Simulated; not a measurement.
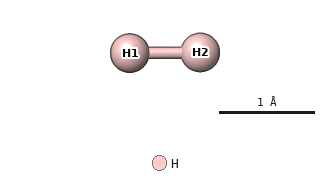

**Figure 1.** The starting structure (ball-and-stick view, seen on its broad side; atoms are numbered from 1 in the order of the input). Bond lengths as drawn: H–H 0.75 Å.

**Geometry relaxation, with input and output: H2**

H2, computed with RKS PBE0-D4/def2-TZVP.

Figures and captions count atoms from 1; the log counts them from 0 in places.

The input
```yaml
crystal:
  periodic: [false, false, false]
  atoms:
    - {symbol: H, position_ang: [0.766545, 2.278103, 2.286480]}
    - {symbol: H, position_ang: [0.501847, 2.227810, 1.588768]}
basis:
  gaussian: {orbitals: def2-TZVP}
hamiltonian: {xc: pbe0, dispersion: d4}
relax: {f_tol: 0.005, max_steps: 200}
```

Machine: 4 threads of Arm Neoverse V2, 23 GiB of memory available, shared host.

Launched with:
```bash
dft run in.yaml --threads 4 --pin off --events-out ev --progress --plain --max-ram 9574MiB
```

The program's output
```
Functional definition: PBE0
  name "PBE0"
  cite "Adamo & Barone, J. Chem. Phys. 110, 6158 (1999) doi:10.1063/1.478522"
  cite "Perdew, Burke & Ernzerhof, Phys. Rev. Lett. 77, 3865 (1996) doi:10.1103/PhysRevLett.77.3865"
  parent pbe
  parameter a = 0.25
  parameter kappa = 0.804
  parameter beta = 0.06672455060314922
  exchange = (1 - a)*pbe_x(kappa = kappa, mu = beta*pi^2/3) + a*exact_x
  correlation = pbe_c(beta = beta)
88 factors; their error is unknown
mean field evaluation 1: about -31.7047 eV, gradient 5.0e0 eV
mean field evaluation 2: about -31.7888 eV, gradient 7.3e-1 eV
mean field evaluation 4: about -31.7886 eV, gradient 6.0e-2 eV
mean field evaluation 8: about -31.7886 eV, gradient 1.7e-5 eV
mean field -31.78859312 eV, -1.1682092501 hartree, gradient 1.7e-5 eV, S^2 0.000000; 0 other end points of the search recorded, 0 dependent functions left out
the calculation of the forces begins
reference -31.78860900 eV, -1.1682098335 hartree; 1, 1 occupied and 11, 11 virtual orbitals, 88 factors
relax step   1: F+E_penalty+E_count = -31.79020028 eV  Δ(F+E_penalty+E_count) = +0.000e0 eV  max|allowed force component| = 6.068e-2 eV/Å  Δτ_max = 0.0000 Å  (15 SCF iters, accepted)
these checks for a lower state are left out or cut short: starts, cluster_reference, orbital_swaps, neighbouring_geometries, increment
88 factors; their error is unknown
mean field evaluation 16: about -31.7887 eV, gradient 7.5e-6 eV
mean field -31.78865271 eV, -1.1682114401 hartree, gradient 7.5e-6 eV, S^2 0.000000; 0 other end points of the search recorded, 0 dependent functions left out
the calculation of the forces begins
reference -31.78866858 eV, -1.1682120231 hartree; 1, 1 occupied and 11, 11 virtual orbitals, 88 factors
relax step   2: F+E_penalty+E_count = -31.79025927 eV  Δ(F+E_penalty+E_count) = -5.899e-5 eV  max|allowed force component| = 1.385e-3 eV/Å  Δτ_max = 0.0009 Å  (14 SCF iters, accepted)
88 factors; their error is unknown
mean field -31.78865271 eV, -1.1682114401 hartree, gradient 7.6e-6 eV, S^2 0.000000; 1 other end points of the search recorded, 0 dependent functions left out
the calculation of the forces begins
reference -31.78866858 eV, -1.1682120231 hartree; 1, 1 occupied and 11, 11 virtual orbitals, 88 factors
Total energy: -31.79027513 eV, -1.1682710628 hartree
Atom 0 at     0.766232     2.278043     2.285654 Å, force    -0.000526    -0.000100    -0.001385 eV/Å
Atom 1 at     0.502160     2.227870     1.589594 Å, force     0.000526     0.000100     0.001385 eV/Å
Dipole moment:    -0.000000     0.000000     0.000000 e Å
```

Trajectory as extended XYZ (Å, eV, eV/Å), 2 frames, from step=1 to step=2
```
2
Properties=species:S:1:pos:R:3:forces:R:3 step=1 energy=-31.79020
H     0.7665    2.2781    2.2865   -0.0230  -0.0044  -0.0607
H     0.5018    2.2278    1.5888    0.0230   0.0044   0.0607
2
Properties=species:S:1:pos:R:3:forces:R:3 step=2 energy=-31.79026
H     0.7662    2.2780    2.2857   -0.0005  -0.0001  -0.0014
H     0.5022    2.2279    1.5896    0.0005   0.0001   0.0014
```

Results in brief

```tsv
quantity	value
outcome	converged
total energy	−31.7903 eV
mean-field energy	−31.7887 eV
dispersion energy	−0.0016 eV
SCF solution under orbital rotations	stable
largest force (length of the vector) at the end	0.001 eV/Å
dipole moment	0.00 D
peak memory	0.53 GiB
```

The PBE0-D4/def2-TZVP relaxation behind this (2 atoms in its input) took 0.1 s of wall time on 4 threads of Arm Neoverse V2. The machine was shared, so the time is rough. The program was a development build.
